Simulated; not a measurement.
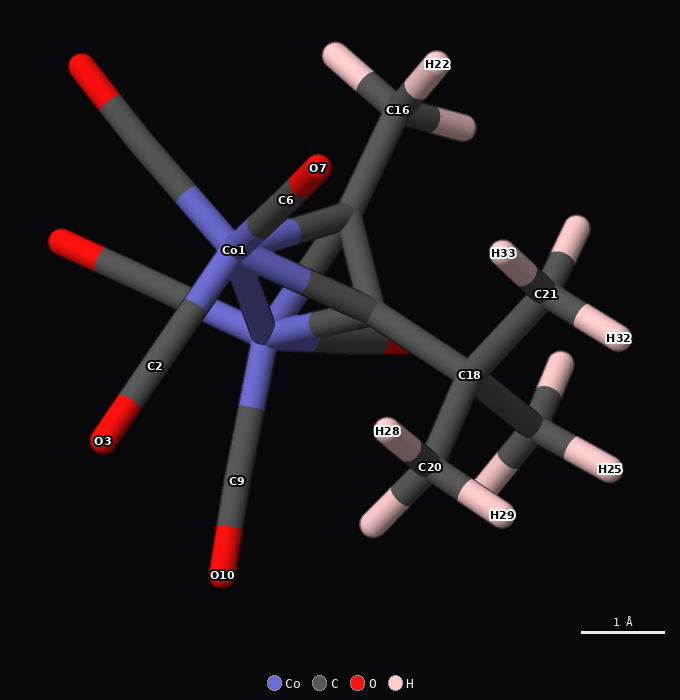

*The structure as given in the input (stick view, seen at a tilt; atoms are numbered from 1 in the order of the input). Sticks mark near contacts.*

## Single-point calculation, with input and output: C₁₃H₁₂Co₂O₆ (charge −1)

- system: C₁₃H₁₂Co₂O₆, charge −1, multiplicity 2
- method: UKS B97M-V/def2-TZVP

The geometry comes from this level: r2SCAN-D4/def2-SVP.

What the program printed:
```
Functional definition: B97M-V
  name "B97M-V"
  cite "Mardirossian & Head-Gordon, J. Chem. Phys. 142, 074111 (2015) doi:10.1063/1.4907719"
  cite "Becke, J. Chem. Phys. 107, 8554 (1997) doi:10.1063/1.475007"
  cite "Vydrov & Van Voorhis, J. Chem. Phys. 133, 244103 (2010) doi:10.1063/1.3521275"
  # Of w^i u^j: cxij and so on, Table III.
  parameter cx00 = 1.000
  parameter cx01 = 1.308
  parameter cx02 = 1.901
  parameter cx10 = 0.416
  parameter cx11 = 3.070
  parameter css00 = 1.000
  parameter css02 = -1.855
  parameter css10 = -5.668
  parameter css32 = -20.497
  parameter css42 = -20.364
  parameter cos00 = 1.000
  parameter cos01 = 1.573
  parameter cos03 = -6.298
  parameter cos10 = 2.535
  parameter cos32 = -6.427
  parameter b = 6.0
  parameter c = 0.01
  gx(w, u) = cx00 + cx01*u + cx02*u^2 + (cx10 + cx11*u)*w
  gss(w, u) = css00 + css02*u^2 + css10*w + (css32*w^3 + css42*w^4)*u^2
  gos(w, u) = cos00 + cos01*u + cos03*u^3 + cos10*w + cos32*w^3*u^2
  exchange = spin_sum(e_x_unif_s*gx(b97_w, b97_u_x))
  correlation = spin_sum(e_c_pw_mod_same_spin*gss(b97_w, b97_u_same))
      + integral(e_c_pw_mod_opposite_spin*gos(b97_w_opposite, b97_u_opposite)) + vv10(b, c)
these checks for a lower state are left out or cut short: starts
2181 factors; integrals over basis functions are off by at most 8.7e-1 eV
mean field evaluation 1: about -101209.2021 eV, gradient 2.3e1 eV
mean field evaluation 2: about -101209.9981 eV, gradient 9.6e-1 eV
mean field evaluation 4: about -101210.0430 eV, gradient 2.9e-1 eV
mean field evaluation 8: about -101210.0434 eV, gradient 2.2e-5 eV
mean field -101210.04339228 eV, -3719.4004920350 hartree, gradient 2.2e-5 eV, S^2 0.792743; 0 other end points of the search recorded, 0 dependent functions left out
reference -101210.04348740 eV, -3719.4004955306 hartree; 97, 96 occupied and 654, 655 virtual orbitals, 2181 factors
Total energy: -101210.04348740 eV, -3719.4004955306 hartree
Checks for a lower state left out: starts
```

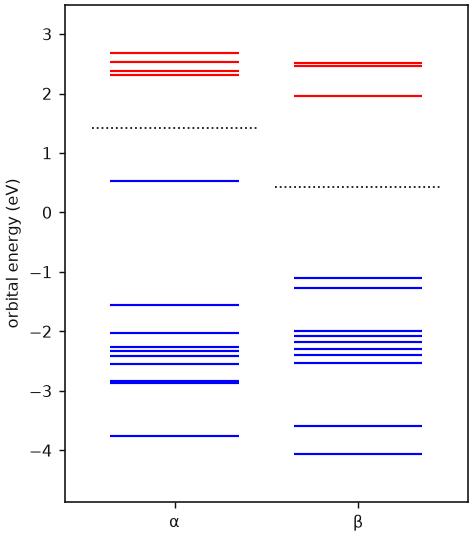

*Orbital energies near the frontier for α and β spins; the dotted line parts filled from empty levels, and levels within 0.02 eV of each other stand side by side.*

α: highest filled 0.54 eV, lowest empty 2.31 eV, 1.77 eV apart; β: highest filled −1.11 eV, lowest empty 1.95 eV, 3.06 eV apart.

This output came from the following input.

The input:
```yaml
crystal:
  periodic: [false, false, false]
  atoms:
    - {symbol: Co, position_ang: [-0.085820, -0.047798, 1.868949]}
    - {symbol: C, position_ang: [-0.945876, 1.448297, 2.330261]}
    - {symbol: O, position_ang: [-1.484329, 2.421134, 2.620915]}
    - {symbol: C, position_ang: [1.015638, -0.491442, 3.217443]}
    - {symbol: O, position_ang: [1.719492, -0.826706, 4.060497]}
    - {symbol: C, position_ang: [-1.360015, -1.229388, 2.109347]}
    - {symbol: O, position_ang: [-2.199835, -1.994355, 2.295843]}
    - {symbol: Co, position_ang: [1.396641, 1.169505, 0.365828]}
    - {symbol: C, position_ang: [0.559808, 2.729923, 0.060613]}
    - {symbol: O, position_ang: [0.047208, 3.728795, -0.183420]}
    - {symbol: C, position_ang: [2.473122, 1.063212, -1.017108]}
    - {symbol: O, position_ang: [3.186420, 0.968353, -1.914702]}
    - {symbol: C, position_ang: [2.585196, 1.488304, 1.660056]}
    - {symbol: O, position_ang: [3.339013, 1.699900, 2.501241]}
    - {symbol: C, position_ang: [0.997692, -0.754912, 0.401688]}
    - {symbol: C, position_ang: [1.812017, -1.978692, 0.214571]}
    - {symbol: C, position_ang: [-0.055470, -0.071120, -0.098355]}
    - {symbol: C, position_ang: [-1.092691, -0.142448, -1.189121]}
    - {symbol: C, position_ang: [-0.435367, 0.285042, -2.514352]}
    - {symbol: C, position_ang: [-2.282624, 0.773969, -0.885101]}
    - {symbol: C, position_ang: [-1.571133, -1.600442, -1.317158]}
    - {symbol: H, position_ang: [1.180682, -2.876385, 0.328635]}
    - {symbol: H, position_ang: [2.250018, -2.003587, -0.798153]}
    - {symbol: H, position_ang: [2.633319, -2.045716, 0.943620]}
    - {symbol: H, position_ang: [-1.152527, 0.165772, -3.342556]}
    - {symbol: H, position_ang: [-0.122070, 1.339525, -2.479183]}
    - {symbol: H, position_ang: [0.451018, -0.329724, -2.738491]}
    - {symbol: H, position_ang: [-2.797854, 0.457146, 0.035201]}
    - {symbol: H, position_ang: [-3.009739, 0.745675, -1.712417]}
    - {symbol: H, position_ang: [-1.958711, 1.817659, -0.752094]}
    - {symbol: H, position_ang: [-0.733715, -2.272703, -1.562388]}
    - {symbol: H, position_ang: [-2.319178, -1.681213, -2.122427]}
    - {symbol: H, position_ang: [-2.040331, -1.955573, -0.387698]}
basis:
  gaussian: {orbitals: def2-TZVP, fitting: {mean_field: def2-universal-jkfit}, initial_orbitals: start.molden}
total_charge: -1
magnetization: {spin_polarized: true, initial_magnetization: 1}
hamiltonian: {xc: {name: B97M-V}}
scf: {omitted_lower_state_checks: [starts]}
output: {orbitals: {seedname: orbitals}}
```

Launch command:
```bash
dft run in.yaml --threads 2 --pin off --events-out ev --progress --plain --max-ram 32768MiB --backend cuda --devices 0, --max-vram 18GiB
```

Key numbers:

```json
{"quantity": "outcome", "value": "converged"}
{"quantity": "total energy", "value": "−101210.0435 eV"}
{"quantity": "⟨S²⟩", "value": "0.793"}
{"quantity": "SCF solution under orbital rotations", "value": "stable"}
{"quantity": "HOMO (either spin)", "value": "0.54 eV"}
{"quantity": "LUMO (either spin)", "value": "1.95 eV"}
{"quantity": "hardware", "value": "2 CPU threads and a GPU, shared host"}
{"quantity": "wall time", "value": "34 s (CPU time 33 s)"}
{"quantity": "peak memory", "value": "1.8 GiB"}
```

Notes:

The highest filled orbital lies above zero: either the extra electron isn't bound at this level, or the self-interaction error of the functional lifts the level.

Hardware: one NVIDIA H100 GPU, with 2 threads of AMD EPYC 7R13. The machine and GPU were shared with other jobs. The program was a development build.
